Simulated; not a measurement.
# B2O3 (Cmc2_1): the host for defect calculations

Before any defect goes in: B2O3 (Cmc2_1) at rest, and how it screens a charge.

Calculated with an electronic-structure code; plane-wave PAW DFPT, PBEsol; dielectric tensors, Born charges and zone-centre modes of the host, in the first sound run; inputs show where later runs differ.

### Step 1. Set-up

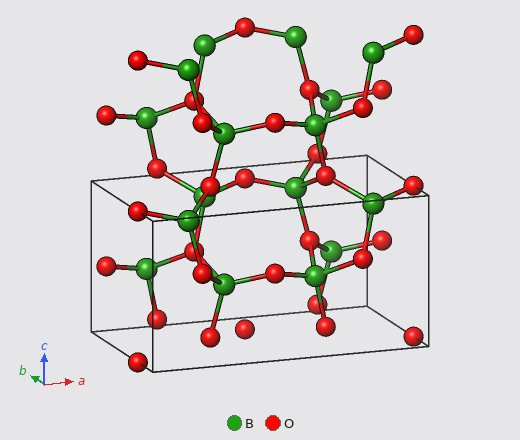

The cell as given, slightly off an axis (boron green, oxygen red). 1×1×2 cells are drawn. This picture shows the conventional cell, with its axes. Bonds to atoms that aren't drawn are left out. Some periodic images of atoms are drawn too.

### Step 2. Dielectric tensors of the host

The response to a uniform electric field gives the electronic dielectric tensor.

eps/input.yaml

```yaml
crystal:
  lattice:
    - [3.9130682621, -2.3121251447, 0.0]
    - [3.9130682621, 2.3121251447, 0.0]
    - [0.0, 0.0, 4.13440522]
  atoms:
    - { symbol: B, position: [0.0063255009, 0.3239484539, 0.5676910035] }
    - { symbol: B, position: [0.9936744991, 0.6760515461, 0.0676910035] }
    - { symbol: B, position: [0.3239484539, 0.0063255009, 0.0676910035] }
    - { symbol: B, position: [0.6760515461, 0.9936744991, 0.5676910035] }
    - { symbol: O, position: [0.7551860345, 0.2448139655, 0.5000108628] }
    - { symbol: O, position: [0.2448139655, 0.7551860345, 1.08628e-05] }
    - { symbol: O, position: [0.9208868065, 0.6603024155, 0.4186045602] }
    - { symbol: O, position: [0.0791131935, 0.3396975845, 0.9186045602] }
    - { symbol: O, position: [0.6603024155, 0.9208868065, 0.9186045602] }
    - { symbol: O, position: [0.3396975845, 0.0791131935, 0.4186045602] }
basis:
  ecutwfc: 420
hamiltonian:
  xc: pbesol
kpoints:
  mp_grid: { grid: [6, 6, 6] }
scf:
  occupations: { method: fixed }
  max_iter: 100
phonons:
  method: dfpt
  dielectric: true
  rigid_motions: translations
```

Started as:

```sh
> dft run input.yaml --threads 4 --pin off --max-ram 9420MiB --backend cpu --events-out ev --progress --plain --runs-dir out
```

Numbers of over 12 decimals in the logs are rounded to 6 here.

The program printed:

```text
[... repeated set-up lines and file paths are left out, and long positions are rounded to six places ...]
Engine: dft, aarch64-unknown-linux-gnu
Pseudopotentials: kind: paw
Pseudopotential: B, paw, valence charge 3, recommended cutoff 420 eV (normal), B.paw
Pseudopotential: O, paw, valence charge 6, recommended cutoff 420 eV (normal), O.paw
Functional definition: PBEsol
  exchange = pbesol_x
  correlation = pbesol_c
Crystal: 10 atoms, lattice volume = 74.812 Å³
Basis set: ecut = 420 eV, 1467 PW (Γ), exchange–correlation on 64×64×60 points (8 copies of the dense FFT grid, shifted against one another)
Bands: 34, of which v1, the nominal top of the filled ones, is band 24 counted from 1 (23 counted from 0)
Symmetry: 4 space group operations
k-points: 112 of 216 (irreducible under 1 space group operation, time reversal used)
Non-local potential: B, projectors of the file, l = 0: 2, l = 1: 2, l = 2: 1
Non-local potential: O, projectors of the file, l = 0: 2, l = 1: 2, l = 2: 1
PAW form: soft (Blöchl's): semilocal exchange-correlation on the pseudo side does not see the compensation charge
PAW frozen core: B, regenerated for the run's functional, and the local potential with it (the file was generated under x = pbe(κ = 0.804, μ = 0.219515), c = pbe(β = 0.066725))
PAW frozen core: O, regenerated for the run's functional, and the local potential with it (the file was generated under x = pbe(κ = 0.804, μ = 0.219515), c = pbe(β = 0.066725))
PAW one-centre angular grid: B, 110 points (default); XC on 64 Gauss nodes
PAW one-centre angular grid: O, 110 points (default); XC on 64 Gauss nodes
Initial density: superposition of atomic densities (neutral atoms: chi_scale 0, normalization atom), corrected by the library's trained network
Initial wavefunctions: pseudopotential atomic-orbital guess
Functional: x = pbesol(κ = 0.804, μ = 0.123457), c = pbesol(β = 0.046)
SCF iter   1: F=—  HF=-3984.957757 eV  |F-HF|=—  |Δ(HF+E_count)|=         —  Δρ=1.05e-2  dr2=5.21e-2  ethr=1.77e-3  ⟨swp⟩=4.5  Hψ=14632  notcnv=0  defer=812
preconditioner: auto → Resta (q_TF=auto, 2.534 Å⁻¹)  ε∞=3.4  [insulator: Δε(μ)=8.380 eV  Ē_g=19.328 eV  n_scr=20 (ndim 8)  ℏωp=29.7 eV  f_vac=0.041  ε∞_Penn≈3.4]
SCF iter   2: F=—  HF=-3984.943576 eV  |F-HF|=—  |Δ(HF+E_count)|=   1.42e-2  Δρ=2.24e-3  dr2=2.32e-3  ethr=1.08e-4  ⟨swp⟩=2.8  Hψ=7449  notcnv=0  defer=896
SCF iter   3: F=—  HF=-3984.943464 eV  |F-HF|=—  |Δ(HF+E_count)|=   1.12e-4  Δρ=1.03e-3  dr2=5.39e-4  ethr=4.84e-6  ⟨swp⟩=2.8  Hψ=5325  notcnv=0  defer=896
SCF iter   4: F=—  HF=-3984.943454 eV  |F-HF|=—  |Δ(HF+E_count)|=   1.04e-5  Δρ=1.80e-4  dr2=1.50e-5  ethr=1.12e-6  ⟨swp⟩=2.1  Hψ=5756  notcnv=0  defer=896
SCF iter   5: F=—  HF=-3984.943456 eV  |F-HF|=—  |Δ(HF+E_count)|=   2.34e-6  Δρ=6.99e-5  dr2=2.54e-6  ethr=3.12e-8  ⟨swp⟩=2.0  Hψ=5814  notcnv=0  defer=658
SCF iter   6: F=—  HF=-3984.943452 eV  |F-HF|=—  |Δ(HF+E_count)|=   4.07e-6  Δρ=2.03e-5  dr2=2.57e-7  ethr=5.29e-9  ⟨swp⟩=2.2  Hψ=4976  notcnv=0  defer=443
SCF iter   7: F=—  HF=-3984.943452 eV  |F-HF|=—  |Δ(HF+E_count)|=   1.24e-7  Δρ=3.15e-6  dr2=7.37e-9  ethr=5.35e-10  ⟨swp⟩=2.2  Hψ=5566  notcnv=0  defer=443
SCF iter   8: F=—  HF=-3984.943452 eV  |F-HF|=—  |Δ(HF+E_count)|=   6.43e-9  Δρ=4.04e-7  dr2=1.43e-10  ethr=1.54e-11  ⟨swp⟩=2.2  Hψ=5820  notcnv=0  defer=443
SCF iter   9: F=-3984.943452 eV  HF=-3984.943452 eV  |F-HF|=2.73e-12  |Δ(HF+E_count)|=  1.51e-10  Δρ=6.52e-8  dr2=4.32e-12  ethr=1.00e-12  ⟨swp⟩=14.9  Hψ=23658  notcnv=0
SCF 1 converged in 9 iterations: F = -3984.943452 eV  dr2 = 4.32e-12
  greatest PAW one-centre occupation: 0.861 electrons in one spin orbital (limit 2), on the O atom at site 5 (counted from 0), in its partial waves of l = 0
NSCF: frozen V_eff on 2 k-points
DFPT response loops at Γ: preconditioner auto → none (the input reference at scf.mixing.eps_inf says where Resta's filter doesn't serve); β = 0.50; Broyden in place of MSR1
SCF converged after 9 iterations
Free energy (F): -3984.943452 eV
Harris-Foulkes:  -3984.943452 eV  (|F-HF|=2.73e-12)
Internal energy: -3984.943452 eV  (E = F + TS)
E sigma→0 (E₀):  -3984.943452 eV
Fermi energy:    5.816286 eV
--- Per-component energies (eV) ---
  E_band       = -112.233954
  E_kinetic    = 1261.503040
  E_local      = -2426.869752  (includes V_loc(G=0)·N_el)
  E_nonlocal   = 336.064914
  E_hartree    = 830.906041
  E_xc         = -563.941249
  E_vxc        = -712.192821  (∫ρ·V_xc dr)
  E_paw        = -1222.351263  (= ΣΔE_a)
  E_vpaw       = -232.566918  (= ΣTr[D̂ρ^β])
  E_aug_tail   = 0.015451  (compensation charges beyond the density's cutoff)
  E_ewald      = -2200.541204
  E_core_change = 0.270571  (= ΣΔE_core)
  E_smearing   = -0.000000  (= −TS)
  E_closure    = -0.000000  (closes the sum)
  Σ components = -3984.943452   (vs F -3984.943452, Δ=0.00e0)
--- Band table (eV; the first three rows and the last of 112) ---
  k-point 0: bands = ["-16.2190", "-13.2404", "-13.1286", "-12.9056", [... 26 left out ...] "18.0194", "18.4030", "18.9205", "19.0502"]
  k-point 1: bands = ["-16.0808", "-13.5700", "-13.0974", "-12.9026", [... 26 left out ...] "17.6092", "18.2550", "18.6132", "19.0531"]
  [... further k-points left out ...]
--- Phonons (Γ-DFPT): 9 representative perturbations + reference, on 112 of 216 k-points (Σ response iterations 33) ---
  k mesh reduced under 1 symmetry operation, with k and −k counted as one. Each operation leaves every solved perturbation unchanged. A smaller set is not considered because the run solves the response to a homogeneous field
  ASR residual: 2.325e-5 → 0.000e0 eV/Å²; symmetrization residual: 1.491e-6 eV/Å²
  ASR residual per site (eV/Å²): 4.68e-6 4.68e-6 4.68e-6 4.68e-6 2.33e-5 2.33e-5 2.28e-5 2.28e-5 2.28e-5 2.28e-5
  Γ frequencies (cm⁻¹): 0.00 0.00 0.00 278.19 286.74 321.71 373.61 437.05 506.51 537.99 568.11 576.03 658.18 684.91 692.09 770.50 805.08 808.03 842.60 848.83 864.68 864.72 903.56 947.01 982.73 1036.88 1102.47 1177.82 1240.99 1241.87
  ε∞ (high-frequency dielectric tensor):
        3.118190    -0.000000    -0.000000
       -0.000000     2.972930     0.000000
       -0.000000     0.000000     3.022676
  ε⁰ (static dielectric tensor: ions relaxed, cell fixed):
        6.321569    -0.000000     0.000000
       -0.000000     6.240613    -0.000000
        0.000000    -0.000000     6.260956
  ε⁰ − ε∞ (ionic part):
        3.203379    -0.000000     0.000000
       -0.000000     3.267683    -0.000000
        0.000000    -0.000000     3.238280
  softest optical mode at Γ: 278.19 cm⁻¹; the repairs (sum rule, projections) moved no ω² at Γ by more than (1.25 cm⁻¹)²
  Born effective charges Z* (e; rows j = field, columns β = displacement):
    site 0:
         2.87699   -0.18554    0.11106
         0.14912    2.40564   -0.05160
        -0.05938   -0.02126    2.47430
    site 1:
         2.87699   -0.18554   -0.11106
         0.14912    2.40564    0.05160
         0.05938    0.02126    2.47430
    site 2:
         2.87699    0.18554    0.11106
        -0.14912    2.40564    0.05160
        -0.05938    0.02126    2.47430
    site 3:
         2.87699    0.18554   -0.11106
        -0.14912    2.40564   -0.05160
         0.05938   -0.02126    2.47430
    site 4:
        -2.98191    0.00000    0.00000
         0.00000   -1.09530    0.03978
         0.00000    0.02219   -1.08022
    site 5:
        -2.98191    0.00000    0.00000
         0.00000   -1.09530   -0.03978
         0.00000   -0.02219   -1.08022
    site 6:
        -1.38604   -0.51568    0.39487
        -0.53240   -1.85799   -0.10031
         0.25297   -0.16149   -1.93419
    site 7:
        -1.38604   -0.51568   -0.39487
        -0.53240   -1.85799    0.10031
        -0.25297    0.16149   -1.93419
    site 8:
        -1.38604    0.51568    0.39487
         0.53240   -1.85799    0.10031
         0.25297    0.16149   -1.93419
    site 9:
        -1.38604    0.51568   -0.39487
         0.53240   -1.85799   -0.10031
        -0.25297   -0.16149   -1.93419
  Z* charge neutrality: 2.460e-5 e pre-enforcement
  k-mesh period / interband length: 24.8 Å / 1.08 Å = 22.92 at k = (0.0000, 0.0000, 0.0000), direct gap 8.719 eV — 14 or more, which is no proof of convergence
  optical modes at Γ without the LO–TO term, one row a degenerate level:
      ω (cm⁻¹)  modes    IR ((D/Å)²/amu)
        278.19      1             0.0085
[...]
optical modes at Γ + LO–TO along q̂ = [1.0000, 0.0000, 0.0000]:
      ω (cm⁻¹)  modes    IR ((D/Å)²/amu)
[...]
optical modes at Γ + LO–TO along q̂ = [0.0000, 1.0000, 0.0000]:
      ω (cm⁻¹)  modes    IR ((D/Å)²/amu)
[...]
optical modes at Γ + LO–TO along q̂ = [0.0000, 0.0000, 1.0000]:
      ω (cm⁻¹)  modes    IR ((D/Å)²/amu)
[...]
842.60      1            65.1968
        848.83      1             0.0000
        864.72      1            20.8683
        903.56      1             0.1681
        947.01      1             0.0000
        982.73      1            25.9551
       1036.88      1             0.0633
       1102.47      1             3.5915
       1117.73      1            21.7876
       1240.99      1             0.0000
       1241.87      1            52.5646
       1263.26      1            55.2064
```

Wall time 2.1 min (4 threads of Arm Neoverse V1, shared host); peak memory 1.3 GiB.

Electronic dielectric tensor:

```
3.12 0.00 0.00
0.00 2.97 0.00
0.00 0.00 3.02
```

Static dielectric tensor:

```
6.32 0.00 0.00
0.00 6.24 0.00
0.00 0.00 6.26
```

The principal values of the electronic dielectric tensor are 2.97, 3.02 and 3.12. The principal values of the static dielectric tensor are 6.24, 6.26 and 6.32.

(Continued in part 2 of 3.)

[Logs are printed without paths, hosts, clocks, repeated set-up lines and the standing remarks that a program may print on its own settings, such as how far it seeks lower states.]

[Hosts, paths, dates, database ids (printed as entryN), source tags and the programs' standing remarks are cut or masked in the printed files.]

[Runs of the host that timed out are not shown.]

[For some hosts the program warned that the k-mesh of the response run may be too coarse for force constants and the static dielectric constant; such warnings are not always shown.]
